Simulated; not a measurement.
**Geometry relaxation of CH$_{11}$Cl$_{2}$NOSi$_{2}$ (part 1 of 2)**

CH$_{11}$Cl$_{2}$NOSi$_{2}$, computed with RKS PBE0-D4/def2-SVP.

The input holds or restrains some coordinates. Figures and captions count atoms from 1; the log counts them from 0 in places.

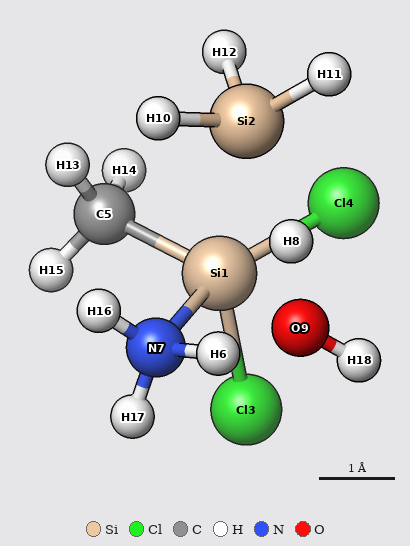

**Figure 1.** The input geometry (ball-and-stick view, seen at a tilt; atoms are numbered from 1 in the order of the input). Bond lengths as drawn: Cl–Si 2.09 to 2.12 Å, C–H 1.08 to 1.09 Å, C–Si 1.90 Å, H–N 1.01 to 1.16 Å, H–O 0.96 Å, H–Si 1.46 to 1.47 Å and N–Si 1.94 Å.

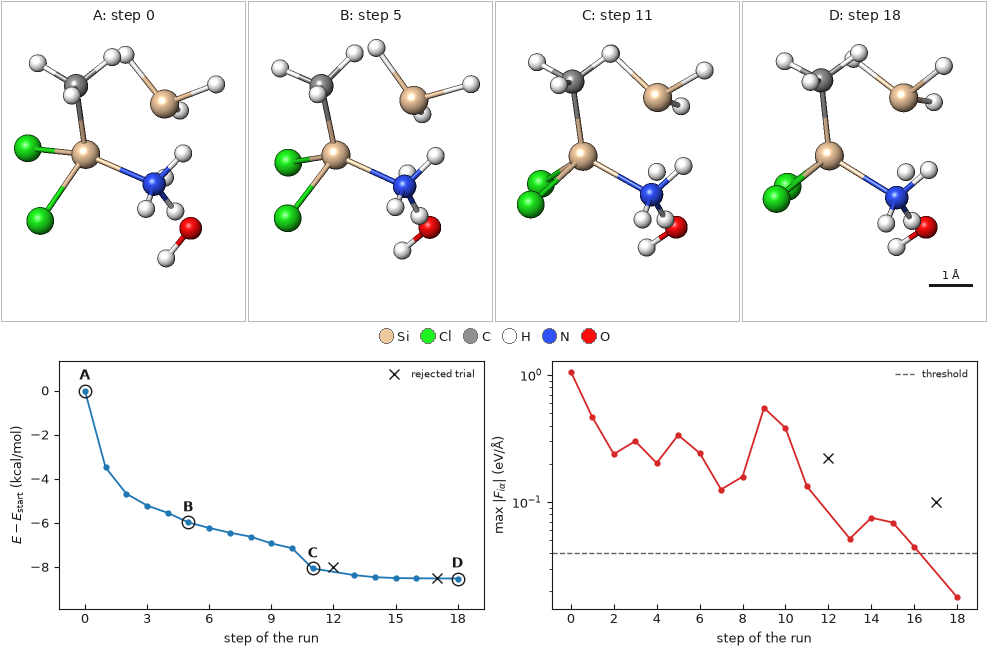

**Figure 2.** Frames of the restrained relaxation (ball-and-stick view, seen at a tilt) above the curves, on which the letters mark them (the first geometry is step 0 here and step 1 in the log).

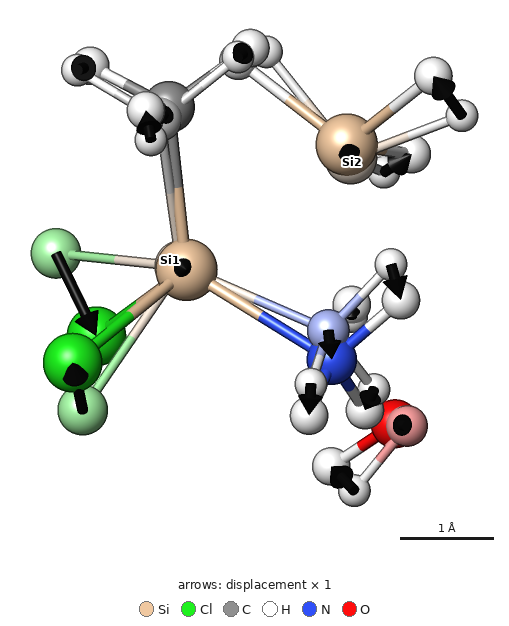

**Figure 3.** Start (faint) and end (solid) with the displacements as black arrows, at true length (ball-and-stick view, seen at a tilt). The two geometries are laid on each other by the best rigid fit. Over 18 geometry steps the energy falls by 8.52 kcal/mol. The largest force component left free by the constraints goes from 1.1 to 0.018 eV/Å. The line search rejected the trial steps at points 12, 17 (counted from 0) and went back. Cl4 moves most after the best rigid fit: 1.01 Å. By element the largest moves are Cl 1.01 Å, H 0.68 Å, N 0.32 Å, Si 0.28 Å, O 0.27 Å, C 0.27 Å. Among the contacts that change: Si1–Cl3 2.089 → 2.137 Å, Si1–Cl4 2.119 → 2.078 Å, Si1–C5 1.903 → 1.866 Å, Si2–H12 1.464 → 1.499 Å. Among the angles that change: Cl4–Si1–N7 152.8° → 117.2°, C5–Si1–N7 98.9° → 117.1°, Cl4–Si1–C5 106.3° → 122.4°. (Atoms are counted from 1 in the order of the input.)

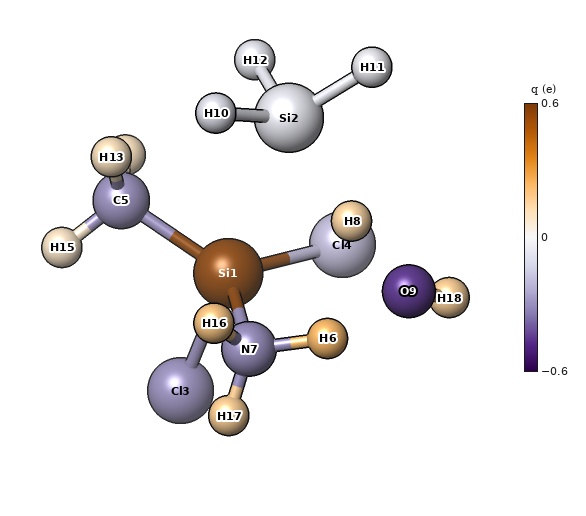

**Figure 4.** Mulliken charges, as the colour of each atom (ball-and-stick view, seen at a tilt; atoms are numbered from 1 in the order of the input; Mulliken charges depend strongly on the basis). By element: Si −0.05 to +0.58, Cl −0.32 to −0.21, C −0.31, H −0.07 to +0.23, N −0.30 and O −0.45 e.

The input that produced these results follows, with the program's output.

Input file
```yaml
crystal:
  periodic: [false, false, false]
  atoms:
    - {symbol: Si, position_ang: [-1.027400, -0.136500, 0.235900]}
    - {symbol: Si, position_ang: [0.997000, 0.328000, -1.750300]}
    - {symbol: Cl, position_ang: [-2.195500, -1.280600, 1.535700]}
    - {symbol: Cl, position_ang: [-2.214200, -0.603200, -1.456400]}
    - {symbol: C, position_ang: [-1.319300, 1.707900, 0.602000]}
    - {symbol: H, position_ang: [1.023000, -1.331500, 0.932900]}
    - {symbol: N, position_ang: [0.464200, -0.448500, 1.437600]}
    - {symbol: H, position_ang: [0.947000, -1.166100, -0.856200]}
    - {symbol: O, position_ang: [1.490500, -2.139300, -0.065600]}
    - {symbol: H, position_ang: [2.131900, 1.031500, -1.125700]}
    - {symbol: H, position_ang: [1.483400, -0.310700, -2.977800]}
    - {symbol: H, position_ang: [0.108100, 1.390200, -2.224700]}
    - {symbol: H, position_ang: [-0.458800, 2.307500, 0.326600]}
    - {symbol: H, position_ang: [-2.169500, 2.080500, 0.042500]}
    - {symbol: H, position_ang: [-1.521100, 1.874000, 1.656300]}
    - {symbol: H, position_ang: [1.127300, 0.318200, 1.478800]}
    - {symbol: H, position_ang: [0.191100, -0.704400, 2.381900]}
    - {symbol: H, position_ang: [0.942400, -2.916900, -0.173700]}
basis:
  gaussian: {orbitals: def2-SVP}
hamiltonian: {xc: pbe0, dispersion: d4}
relax: {f_tol: 0.04, max_steps: 150, escape_saddle: false, constraints: [{distance: [0, 6]}, {distance: [5, 8]}, {distance: [1, 7]}, {distance: [0, 1]}, {distance: [5, 6]}, {distance: [7, 8]}]}
```

Command:
```bash
dft run in.yaml --threads 4 --pin off --events-out ev --progress --plain --max-ram 66560MiB --backend cuda --devices 0, --max-vram 37GiB
```

Output
```
Functional definition: PBE0
  name "PBE0"
  cite "Adamo & Barone, J. Chem. Phys. 110, 6158 (1999) doi:10.1063/1.478522"
  cite "Perdew, Burke & Ernzerhof, Phys. Rev. Lett. 77, 3865 (1996) doi:10.1103/PhysRevLett.77.3865"
  parent pbe
  parameter a = 0.25
  parameter kappa = 0.804
  parameter beta = 0.06672455060314922
  exchange = (1 - a)*pbe_x(kappa = kappa, mu = beta*pi^2/3) + a*exact_x
  correlation = pbe_c(beta = beta)
1762 factors; integrals over basis functions are off by at most 4.3e-4 eV
mean field evaluation 1: about -45508.0083 eV, gradient 7.1e1 eV
mean field evaluation 2: about -45486.4087 eV, gradient 1.2e2 eV
mean field evaluation 4: about -45518.2197 eV, gradient 6.9e0 eV
mean field evaluation 8: about -45518.3458 eV, gradient 8.1e-1 eV
mean field evaluation 16: about -45518.3474 eV, gradient 7.0e-5 eV
mean field -45518.34742275 eV, -1672.7684143419 hartree, gradient 6.7e-5 eV, S^2 0.000000; 0 other end points of the search recorded, 0 dependent functions left out
the calculation of the forces begins
reference -45518.34745485 eV, -1672.7684155218 hartree; 47, 47 occupied and 122, 122 virtual orbitals, 1762 factors
relax step   1: F+E_penalty+E_count = -45518.84687025 eV  Δ(F+E_penalty+E_count) = +0.000e0 eV  max|allowed force component| = 1.059e0 eV/Å  Δτ_max = 0.0000 Å  (28 SCF iters, accepted)
  distance Si 0 - N 6 held at 1.940695 Å   reaction = +3.3239e-1 eV/Å
  distance H 5 - O 8 held at 1.366784 Å   reaction = +4.6722e-1 eV/Å
  distance Si 1 - H 7 held at 1.741910 Å   reaction = -3.4662e-1 eV/Å
  distance Si 0 - Si 1 held at 2.873838 Å   reaction = +4.0655e-1 eV/Å
  distance H 5 - N 6 held at 1.160460 Å   reaction = +5.8159e-1 eV/Å
  distance H 7 - O 8 held at 1.366587 Å   reaction = +1.4839e0 eV/Å
these checks for a lower state are left out or cut short: starts, cluster_reference, orbital_swaps, neighbouring_geometries, increment
1762 factors; integrals over basis functions are off by at most 7.1e-4 eV
mean field -45518.49272108 eV, -1672.7737539571 hartree, gradient 1.5e-5 eV, S^2 0.000000; 0 other end points of the search recorded, 0 dependent functions left out
[... from here on the field's lines of each further geometry are left out, up to the last ...]
relax step   2: F+E_penalty+E_count = -45518.99811829 eV  Δ(F+E_penalty+E_count) = -1.512e-1 eV  max|allowed force component| = 4.657e-1 eV/Å  Δτ_max = 0.1646 Å  (31 SCF iters, accepted)
relax step   3: F+E_penalty+E_count = -45519.04956845 eV  Δ(F+E_penalty+E_count) = -5.145e-2 eV  max|allowed force component| = 2.387e-1 eV/Å  Δτ_max = 0.0685 Å  (30 SCF iters, accepted)
relax step   4: F+E_penalty+E_count = -45519.07286661 eV  Δ(F+E_penalty+E_count) = -2.330e-2 eV  max|allowed force component| = 3.015e-1 eV/Å  Δτ_max = 0.0968 Å  (30 SCF iters, accepted)
relax step   5: F+E_penalty+E_count = -45519.08729972 eV  Δ(F+E_penalty+E_count) = -1.443e-2 eV  max|allowed force component| = 2.030e-1 eV/Å  Δτ_max = 0.1413 Å  (29 SCF iters, accepted)
relax step   6: F+E_penalty+E_count = -45519.10609040 eV  Δ(F+E_penalty+E_count) = -1.879e-2 eV  max|allowed force component| = 3.367e-1 eV/Å  Δτ_max = 0.0853 Å  (30 SCF iters, accepted)
relax step   7: F+E_penalty+E_count = -45519.11694723 eV  Δ(F+E_penalty+E_count) = -1.086e-2 eV  max|allowed force component| = 2.435e-1 eV/Å  Δτ_max = 0.0851 Å  (30 SCF iters, accepted)
relax step   8: F+E_penalty+E_count = -45519.12629712 eV  Δ(F+E_penalty+E_count) = -9.350e-3 eV  max|allowed force component| = 1.257e-1 eV/Å  Δτ_max = 0.1078 Å  (29 SCF iters, accepted)
relax step   9: F+E_penalty+E_count = -45519.13405826 eV  Δ(F+E_penalty+E_count) = -7.761e-3 eV  max|allowed force component| = 1.587e-1 eV/Å  Δτ_max = 0.0615 Å  (30 SCF iters, accepted)
relax step  10: F+E_penalty+E_count = -45519.14730899 eV  Δ(F+E_penalty+E_count) = -1.325e-2 eV  max|allowed force component| = 5.509e-1 eV/Å  Δτ_max = 0.1984 Å  (30 SCF iters, accepted)
relax step  11: F+E_penalty+E_count = -45519.15674954 eV  Δ(F+E_penalty+E_count) = -9.441e-3 eV  max|allowed force component| = 3.827e-1 eV/Å  Δτ_max = 0.1047 Å  (30 SCF iters, accepted)
relax step  12: F+E_penalty+E_count = -45519.19664715 eV  Δ(F+E_penalty+E_count) = -3.990e-2 eV  max|allowed force component| = 1.329e-1 eV/Å  Δτ_max = 0.2000 Å  (30 SCF iters, accepted)
relax step  13: F+E_penalty+E_count = -45519.19429629 eV  Δ(F+E_penalty+E_count) = +2.351e-3 eV  max|allowed force component| = 2.237e-1 eV/Å  Δτ_max = 0.1999 Å  (30 SCF iters, rejected (line search))
relax step  14: F+E_penalty+E_count = -45519.20971183 eV  Δ(F+E_penalty+E_count) = -1.306e-2 eV  max|allowed force component| = 5.163e-2 eV/Å  Δτ_max = 0.0995 Å  (29 SCF iters, accepted)
relax step  15: F+E_penalty+E_count = -45519.21372397 eV  Δ(F+E_penalty+E_count) = -4.012e-3 eV  max|allowed force component| = 7.546e-2 eV/Å  Δτ_max = 0.0990 Å  (29 SCF iters, accepted)
relax step  16: F+E_penalty+E_count = -45519.21551636 eV  Δ(F+E_penalty+E_count) = -1.792e-3 eV  max|allowed force component| = 6.917e-2 eV/Å  Δτ_max = 0.0332 Å  (30 SCF iters, accepted)
relax step  17: F+E_penalty+E_count = -45519.21603474 eV  Δ(F+E_penalty+E_count) = -5.184e-4 eV  max|allowed force component| = 4.454e-2 eV/Å  Δτ_max = 0.0157 Å  (26 SCF iters, accepted)
relax step  18: F+E_penalty+E_count = -45519.21562159 eV  Δ(F+E_penalty+E_count) = +4.131e-4 eV  max|allowed force component| = 1.001e-1 eV/Å  Δτ_max = 0.0237 Å  (31 SCF iters, rejected (line search))
the calculation of the forces begins
reference -45518.70831459 eV, -1672.7816768724 hartree; 47, 47 occupied and 122, 122 virtual orbitals, 1763 factors
relax step  19: F+E_penalty+E_count = -45519.21640632 eV  Δ(F+E_penalty+E_count) = -3.716e-4 eV  max|allowed force component| = 1.787e-2 eV/Å  Δτ_max = 0.0113 Å  (25 SCF iters, accepted)
  distance Si 0 - N 6 held at 1.940695 Å   reaction = +1.2236e0 eV/Å
  distance H 5 - O 8 held at 1.366784 Å   reaction = +5.3283e-1 eV/Å
  distance Si 1 - H 7 held at 1.741910 Å   reaction = -1.4619e-1 eV/Å
  distance Si 0 - Si 1 held at 2.873838 Å   reaction = -2.2309e-1 eV/Å
  distance H 5 - N 6 held at 1.160460 Å   reaction = -2.2575e-1 eV/Å
  distance H 7 - O 8 held at 1.366587 Å   reaction = +1.1176e0 eV/Å
1763 factors; integrals over basis functions are off by at most 4.8e-4 eV
mean field evaluation 160: about -45518.7083 eV, gradient 3.5e-5 eV
mean field -45518.70828259 eV, -1672.7816756966 hartree, gradient 9.5e-6 eV, S^2 0.000000; 1 other end points of the search recorded, 0 dependent functions left out
the calculation of the forces begins
reference -45518.70831459 eV, -1672.7816768724 hartree; 47, 47 occupied and 122, 122 virtual orbitals, 1763 factors
Total energy: -45519.21643831 eV, -1672.8003500748 hartree
Atom 0 at    -0.982615    -0.095451     0.459492 Å, force     0.795178    -0.467958     0.817815 eV/Å
Atom 1 at     0.917883     0.546268    -1.598480 Å, force     0.146537     0.184966    -0.216440 eV/Å
Atom 2 at    -2.342965    -0.548767     2.043865 Å, force    -0.002633    -0.000574    -0.017874 eV/Å
Atom 3 at    -1.816784    -1.381303    -0.943630 Å, force    -0.010657    -0.006270     0.006549 eV/Å
Atom 4 at    -1.199385     1.756094     0.372563 Å, force     0.017413     0.008062     0.002981 eV/Å
Atom 5 at     0.948303    -1.605115     0.822887 Å, force     0.253903    -0.394968    -0.574870 eV/Å
Atom 6 at     0.517095    -0.762878     1.494725 Å, force    -1.030963     0.586540    -0.518989 eV/Å
Atom 7 at     0.933605    -1.010826    -0.817801 Å, force     0.371115    -1.110292     0.459233 eV/Å
Atom 8 at     1.384263    -2.203549    -0.325989 Å, force    -0.539759     1.208820     0.049945 eV/Å
Atom 9 at     1.781607     1.580694    -0.925146 Å, force     0.004941     0.008676    -0.001149 eV/Å
Atom 10 at     1.730326    -0.004962    -2.734332 Å, force     0.003338    -0.004579    -0.008488 eV/Å
Atom 11 at    -0.214845     1.285833    -2.245241 Å, force    -0.001815     0.000828    -0.003766 eV/Å
Atom 12 at    -0.300230     2.310284     0.072584 Å, force    -0.007122    -0.001875    -0.001288 eV/Å
Atom 13 at    -1.993060     1.965204    -0.360927 Å, force    -0.007032    -0.003339     0.003724 eV/Å
Atom 14 at    -1.539089     2.095650     1.361770 Å, force    -0.000576    -0.001509    -0.000069 eV/Å
Atom 15 at     1.246036    -0.052047     1.585758 Å, force     0.004478    -0.004314    -0.002412 eV/Å
Atom 16 at     0.197113    -1.053665     2.420381 Å, force     0.001957    -0.005472     0.002612 eV/Å
Atom 17 at     0.732842    -2.821364    -0.682678 Å, force     0.001697     0.003259     0.002486 eV/Å
Dipole moment:     0.043520     0.251080     0.607921 e Å
```

Trajectory as extended XYZ (Å, eV, eV/Å), 12 of the 19 frames kept, from step=1 to step=19
```
18
Properties=species:S:1:pos:R:3:forces:R:3 step=1 energy=-45518.84687
Si   -1.0274   -0.1365    0.2359    0.3699   1.0709   0.3442
Si    0.9970    0.3280   -1.7503   -0.3419   0.1830   0.3721
Cl   -2.1955   -1.2806    1.5357   -0.2916  -0.3718   0.3148
Cl   -2.2142   -0.6032   -1.4564    0.3037  -0.0874  -0.1487
C    -1.3193    1.7079    0.6020    0.1319  -0.8526  -0.3611
H     1.0230   -1.3315    0.9329   -0.0674  -0.0438  -0.1577
N     0.4642   -0.4485    1.4376    0.1647  -0.4376  -0.7143
H     0.9470   -1.1661   -0.8562    0.2246  -1.3789   1.3288
O     1.4905   -2.1393   -0.0656   -0.2217   1.4641  -0.6401
H     2.1319    1.0315   -1.1257    0.4661   0.1918   0.2657
H     1.4834   -0.3107   -2.9778    0.1687  -0.4440  -0.4117
H     0.1081    1.3902   -2.2247   -0.5092   0.4323  -0.1057
H    -0.4588    2.3075    0.3266    0.4978   0.3000  -0.1849
H    -2.1695    2.0805    0.0425   -0.4250   0.0952  -0.3519
H    -1.5211    1.8740    1.6563   -0.0404  -0.1242   0.5482
H     1.1273    0.3182    1.4788    0.1566   0.3407  -0.0650
H     0.1911   -0.7044    2.3819   -0.2833   0.0367   0.1783
H     0.9424   -2.9169   -0.1737   -0.3036  -0.3746  -0.2108
```

Timing: the PBE0-D4/def2-SVP run behind this (18 atoms in its input) took 40 s on one NVIDIA H100 GPU, with 4 threads of AMD EPYC 7R13. The host and GPU were shared with other jobs. The program was a development build.
